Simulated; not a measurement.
**Single-point calculation of Al₂₄N₂₄F (part 1 of 2)**

The run: single-point calculation of Al₂₄N₂₄F (defect cell, 49 atoms in the cell). Method and program: DFT PBE, scalar-relativistic, plane waves, PAW, spin-polarised.

The structure derives from an entry of the Crystallography Open Database.

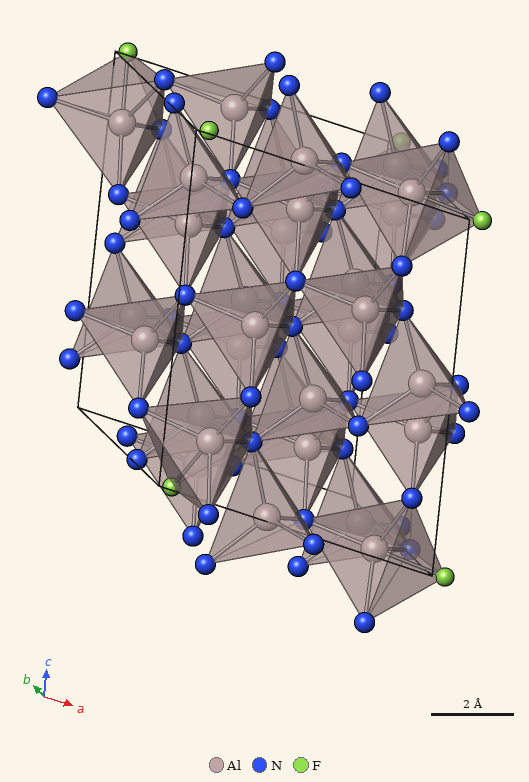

Figure 1. The structure as given in the input (polyhedral view of the cell of the calculation, seen slightly off an axis; polyhedra are completed across the faces of the cell). An atom can appear more than once, as a periodic image.

Input
```yaml
crystal:
  lattice:
    - [-4.6695, 2.695937, 4.981]
    - [4.6695, -2.695937, 4.981]
    - [4.6695, 8.087811, -4.981]
  atoms:
    - { symbol: Al, position: [0.1664236995, 0.0062131346, 0.1663594837] }
    - { symbol: Al, position: [0.6693567131, 0.4992817649, 0.168804676] }
    - { symbol: Al, position: [0.4996295784, 0.8356662225, 0.3334886213] }
    - { symbol: Al, position: [0.0025075661, 0.3384251676, 0.3372640109] }
    - { symbol: Al, position: [0.8360858273, 0.6718390527, 0.5021293764] }
    - { symbol: Al, position: [0.33415418, 0.1699369997, 0.4983249761] }
    - { symbol: Al, position: [0.1663283863, 0.5023914934, 0.6669636067] }
    - { symbol: Al, position: [0.6654559705, 0.0014090353, 0.6631578628] }
    - { symbol: Al, position: [0.5007978943, 0.3307139014, 0.8316668899] }
    - { symbol: Al, position: [7.23783e-05, 0.8399688776, 0.8341745774] }
    - { symbol: Al, position: [0.8360905543, 0.1602816958, 0.0002244762] }
    - { symbol: Al, position: [0.3372707686, 0.6643045161, 0.0002551906] }
    - { symbol: Al, position: [0.2564579265, 0.4208145483, 0.1686500262] }
    - { symbol: Al, position: [0.746825229, 0.9184214373, 0.1701755791] }
    - { symbol: Al, position: [0.5931834544, 0.2556057302, 0.3390587715] }
    - { symbol: Al, position: [0.0836209269, 0.7518692736, 0.3319239618] }
    - { symbol: Al, position: [0.9194607917, 0.0854446729, 0.500989994] }
    - { symbol: Al, position: [0.4187235049, 0.5846946978, 0.4994812393] }
    - { symbol: Al, position: [0.2543957967, 0.9166964733, 0.6613565572] }
    - { symbol: Al, position: [0.7519136538, 0.4201474027, 0.6685469445] }
    - { symbol: Al, position: [0.5767456933, 0.7483682151, 0.8303060729] }
    - { symbol: Al, position: [0.0881339986, 0.2523160437, 0.8318204257] }
    - { symbol: Al, position: [0.9082022372, 0.5861461624, 0.0002848273] }
    - { symbol: Al, position: [0.4210411723, 0.0866506074, 0.000158507] }
    - { symbol: "N", position: [0.3760455423, 0.2008703428, 0.1748421291] }
    - { symbol: "N", position: [0.855918281, 0.6930166559, 0.167844686] }
    - { symbol: "N", position: [0.6917072011, 0.026512862, 0.3375202547] }
    - { symbol: "N", position: [0.1930998577, 0.5269780167, 0.333049107] }
    - { symbol: "N", position: [0.0259054307, 0.8599342075, 0.4985717695] }
    - { symbol: "N", position: [0.5275709568, 0.361605356, 0.5019178515] }
    - { symbol: "N", position: [0.354400606, 0.6891568132, 0.662935059] }
    - { symbol: "N", position: [0.8602424333, 0.1941385503, 0.6674253747] }
    - { symbol: "N", position: [0.6883926512, 0.525452124, 0.8326748333] }
    - { symbol: "N", position: [0.201509889, 0.026222948, 0.8255051816] }
    - { symbol: "N", position: [0.0297694786, 0.371389725, 0.0002294352], spin: 0.1 }
    - { symbol: "N", position: [0.5243622605, 0.8585979809, 0.0002663132] }
    - { symbol: "N", position: [0.4463761687, 0.6104660307, 0.1679619697] }
    - { symbol: "N", position: [0.9347294243, 0.1119825626, 0.1775050453] }
    - { symbol: "N", position: [0.7803930173, 0.4477843658, 0.3377934823] }
    - { symbol: "N", position: [0.2742338762, 0.9435432733, 0.3320835646] }
    - { symbol: "N", position: [0.1099709746, 0.2774573445, 0.5021577405] }
    - { symbol: "N", position: [0.6080609328, 0.775526281, 0.4983052893] }
    - { symbol: "N", position: [0.4428410995, 0.110230282, 0.6626709022] }
    - { symbol: "N", position: [0.9424142198, 0.6117420107, 0.6684189533] }
    - { symbol: "N", position: [0.757357384, 0.9346750989, 0.8229938196] }
    - { symbol: "N", position: [0.2786712824, 0.4427783779, 0.8325163891] }
    - { symbol: "N", position: [0.109869201, 0.7607227223, 0.0002786899], spin: 0.11 }
    - { symbol: "N", position: [0.6137841587, 0.2768514667, 0.0002584058] }
    - { symbol: F, position: [0.0660702801, 0.0645050983, 1.00017759], spin: 0.05 }
magnetization:
  spin_polarized: true
basis:
  ecutwfc: 420
  fft_grid_basis: typed
kpoints:
  mp_grid: { grid: [2, 2, 2] }
hamiltonian:
  xc: pbe
  pseudopotentials: { kind: paw }
scf:
  occupations: { method: gaussian, width: 0.05 }
  n_extra_bands: 18
output:
  forces: true
  stress: false
  eigenvalues: true
  bader: false
  write_density: false
  volumetric_format: npy
  populations: true
  band_densities:
    - { e_range: [-0.25, 0.25] }
    - { e_range: [-1.2, 0.0] }
    - { e_range: [0.0, 1.2] }
  dos:
    e_range: [-30, 8]
    de: 0.02
    method: { smearing: { sigma: 0.03, scheme: gaussian } }
    projected: { site_lists: { Al: [Al], F: [F], "N": ["N"] } }
checkpoint:
  read: start.run
  write: ck
  compress: false
  write_wavefunctions: false
  write_every: 100000
```

Run on 4 threads of Arm Neoverse V1, 24 GiB of memory available, shared host.

Run as:
```bash
dft run input.yaml --threads 4 --pin off --max-ram 10240MiB --backend cpu --events-out ev --progress --plain --runs-dir out
```

Output
```
Warning: the band count 118 (scf.n_extra_bands) hosts the net moment |M| = 0.2600 μB (N_el = 199) but caps the reachable moment at 2·n_bands − N_el = 37.0000 μB, below the 149 bands that the automatic rule leaves for it — a moment growing past the seed, or the majority channel's smearing tail, pins there with fewer empty majority states than that count leaves; raise or omit scf.n_extra_bands unless the cap is intended
Warning: checkpoint.read: spin seed differs: saved 217f8ff74636…, current f3183a1ec5f2…; the loaded state replaces the seed-built initial guess (but the starting_ns of a DFT+U solve that opens without the state's occupation matrices), so the run may converge into the producing seed's basin, or, where the symmetry group that follows from this deck's starting moments and starting_ns does not hold the saved magnetisation, lose that magnetisation at its first build. Where atoms have moved since the state was saved, this difference can also decide whether moments are moved with them. A self-consistent run of this deck without the state starts from its starting moments and, under a DFT+U term, its starting_ns
scf.n_extra_bands = 18 over 100 filled bands (N_el = 199.0): the run solves 118 bands
Engine: dft, aarch64-unknown-linux-gnu
Pseudopotentials: kind: paw
Pseudopotential: Al, paw, valence charge 3, recommended cutoff 420 eV (normal), Al.paw
Pseudopotential: N, paw, valence charge 5, recommended cutoff 420 eV (normal), N.paw
Pseudopotential: F, paw, valence charge 7, recommended cutoff 420 eV (normal), F.paw
Functional definition: PBE
  parameter kappa = 0.804
  parameter beta = 0.06672455060314922
  exchange = pbe_x(kappa = kappa, mu = beta*pi^2/3)
  correlation = pbe_c(beta = beta)
Crystal: 49 atoms, lattice volume = 501.634 Å³
Basis set: ecut = 420 eV, 9797 PW (Γ), exchange–correlation on 100×100×144 points (8 copies of the dense FFT grid, shifted against one another)
Bands: 118, of which v1, the nominal top of the filled ones, is band 100 counted from 1 (99 counted from 0)
Symmetry: 1 space group operations
Space group: P1 (ITA 1), of the structure as read, at distance tolerance 7.9e-5 Å
Magnetic group: BNS 1.1 (UNI 1), of the structure as read, at distance tolerance 7.9e-5 Å
k-points: 8
Non-local potential: Al, projectors of the file, l = 0: 2, l = 1: 2, l = 2: 1
Non-local potential: N, projectors of the file, l = 0: 2, l = 1: 2, l = 2: 1
Non-local potential: F, projectors of the file, l = 0: 2, l = 1: 2, l = 2: 1
PAW form: soft (Blöchl's): semilocal exchange-correlation on the pseudo side does not see the compensation charge
PAW one-centre angular grid: Al, 110 points (default); XC on 64 Gauss nodes
PAW one-centre angular grid: N, 110 points (default); XC on 64 Gauss nodes
PAW one-centre angular grid: F, 110 points (default); XC on 64 Gauss nodes
Initial density: read from a saved state, or passed on in memory by an earlier SCF of this step, an earlier step, the calling program or the single point that the run made first
Stability of the state it starts from, as read at its close in the collinear treatment: not read negative (Ritz values of 1 − χ₀K, real part plus size of imaginary part, from 0.42 to 0.50, by its mixing steps under no symmetry); its run was given moments
Starting moments: Σ|m| = 0.26 μB on 3 of 49 sites; this step starts from the density that it was given
Initial wavefunctions: pseudopotential atomic-orbital guess
Functional: x = pbe(κ = 0.804, μ = 0.2195149727645171), c = pbe(β = 0.06672455060314922)
iter 1 solved again at ethr=4.08e-8 eV; its pass at ethr=3.10e-3 eV (dr2=8.11e-5 eV) is discarded
SCF iter   1: F=—  HF=-22986.048938 eV  |F-HF|=—  |Δ(HF+E_count)|=         —  Δρ=1.73e-7 (↑1.73e-7 ↓1.62e-7)  dr2=1.37e-10  dr2_m=8.33e-11  M=0.332 μB ∫|m|=0.428 μB  β_m=0.30  ethr=4.08e-8  ⟨swp⟩=4.1  Hψ=14412  notcnv=0
eigensolver tolerance schedule: the retry pair's looser diagonalisation over-reported the residual by 591155.20 of it (diagonalisation noise at an unbounded share of the residual, at the tolerance the schedule requests for it); recorded, not acted on — ethr = c·dr2/N_el stays at c = 1.0e-1
preconditioner: auto → Resta (q_TF=auto, 2.339 Å⁻¹)  ε∞=5.2  [insulator: Δε(μ)=0.103 eV  Ē_g=11.347 eV  σ=0.050 eV  W_gap=0.81  n_scr=108 (ndim 8)  ℏωp=23.3 eV  f_vac=0.000  D(μ)=6.01/eV (n_scr^D=32)  ε∞_Penn≈5.2]
spin=Collinear: Resta preconditioning applied to the charge; magnetization (m = ρ↑ − ρ↓) channel mixes plain (no charge-response kernel on spin).
SCF iter   2: F=-22986.048938 eV  HF=-22986.048938 eV  |F-HF|=1.09e-11  |Δ(HF+E_count)|=   2.80e-8  Δρ=1.57e-7 (↑1.57e-7 ↓1.09e-7)  dr2=5.92e-11  dr2_m=6.34e-11  M=0.332 μB ∫|m|=0.428 μB  ethr=1.00e-12  ⟨swp⟩=8.0  Hψ=6249  notcnv=0
SCF 1 converged in 2 iterations: F = -22986.048938 eV  dr2 = 5.92e-11
  greatest PAW one-centre occupation: 0.940 electrons in one spin orbital (limit 2), on the F atom at site 48 (counted from 0), in its partial waves of l = 0
SCF converged after 2 iterations
Magnetization: 0.3319 μB (99.6659 up, 99.3341 down)
Absolute magnetization: 0.4302 μB (∫|ρ↑−ρ↓|, with the PAW one-centre terms)
Spin contamination: 0.0356 ħ² per cell (⟨S²⟩ above its minimum at these occupations)
Per-site moments (μB) at R_I (Å): [(0.0004550571488471036, 0.7741985265796538), (1.4649176460293267e-5, 0.7774160227303427), (4.378494076924464e-6, 0.7752599369101912), (5.451661168885593e-5, 0.7613368802567987), (1.3033567459326131e-5, 0.7728130622617968), (1.2856652809111616e-5, 0.772850017465442), (4.414687373262617e-6, 0.7752066270985188), (5.471073900511643e-5, 0.7617008175005078), (1.4326333582653972e-5, 0.7774467474631822), (0.00045365324179719694, 0.7737988339314438), (0.0010972049163587374, 0.7752619231365516), (0.0008921979665364295, 0.7688800157899799), (-0.00022917409741400735, 0.7782493760296042), (6.989162528660127e-6, 0.7693441772289502), (-2.908783767815742e-5, 0.7613177385870477), (-1.612887090362907e-5, 0.7771088558782477), (-1.9191900067946145e-6, 0.7756643869481261), (-2.029788701731776e-6, 0.7756414129236221), (-2.912221074095239e-5, 0.7610217628121473), (-1.6338308689467202e-5, 0.7771474399691063), (6.647178821934005e-6, 0.7695381239159681), (-0.0002300128362584846, 0.7784972690063868), (0.0021404774609866967, 0.7719139769581561), (2.4615824857481303e-5, 0.7803835618676516), (0.00010795138855786547, 0.7613177385870477), (2.205445011194666e-5, 0.7719139769581561), (0.00020103760479689146, 0.775420917624083), (-1.0852437934235625e-5, 0.7782493760296042), (0.0013419780612884964, 0.7761825450416796), (0.0013389667362533621, 0.7762816896564512), (0.00019966148219394166, 0.7753294814870989), (-1.1703515406516444e-5, 0.7784972690063868), (1.962984750154598e-5, 0.7719865963732541), (4.733668141311484e-5, 0.7610217628121473), (0.0978420525962102, 0.7721220727522157), (-0.002308518211644589, 0.7803835618676516), (0.0012879349040533276, 0.775959076166881), (0.001160731463907645, 0.7613368802567987), (0.0005147009012271517, 0.7728130622617968), (0.00015997783651642016, 0.7787140018061917), (0.001447886602733688, 0.7752066270985188), (0.0014484508710281177, 0.7752599369101912), (0.0005028456802083356, 0.772850017465442), (0.0001551346774135095, 0.7786387613363625), (0.0011360976864130388, 0.7617008175005078), (0.001266985359804942, 0.7760114698520827), (0.11271011680156355, 0.7688800157899799), (-0.0026529214748888673, 0.7809561009919233), (0.04584456437402258, 0.7737988339314438)]
Free energy (F): -22986.048938 eV
Harris-Foulkes:  -22986.048938 eV  (|F-HF|=1.09e-11)
Internal energy: -22986.041427 eV  (E = F + TS)
E sigma→0 (E₀):  -22986.045182 eV
Entropy (-TS):   -0.007511 eV (-0.153 meV/atom)
Fermi energy:    7.203363 eV
--- Per-component energies (eV) ---
  E_band       = 366.538838
  E_kinetic    = 4047.227744
  E_local      = -6135.164586  (includes V_loc(G=0)·N_el)
  E_nonlocal   = 1406.723734
  E_hartree    = 2185.858230
  E_xc         = -2527.173411
  E_vxc        = -2697.928221  (∫ρ·V_xc dr)
  E_paw        = -14485.810794  (= ΣΔE_a)
  E_vpaw       = -626.041111  (= ΣTr[D̂ρ^β])
  E_aug_tail   = 0.004458  (compensation charges beyond the density's cutoff)
  E_ewald      = -7477.706801
  E_smearing   = -0.007511  (= −TS)
  E_closure    = 0.000000  (closes the sum)
  Σ components = -22986.048938   (vs F -22986.048938, Δ=0.00e0)
```

The run behind this (49 atoms in its input, 2 SCF iterations) took 27 s on 4 threads of Arm Neoverse V1. The machine was shared with other jobs. The program was a development build.
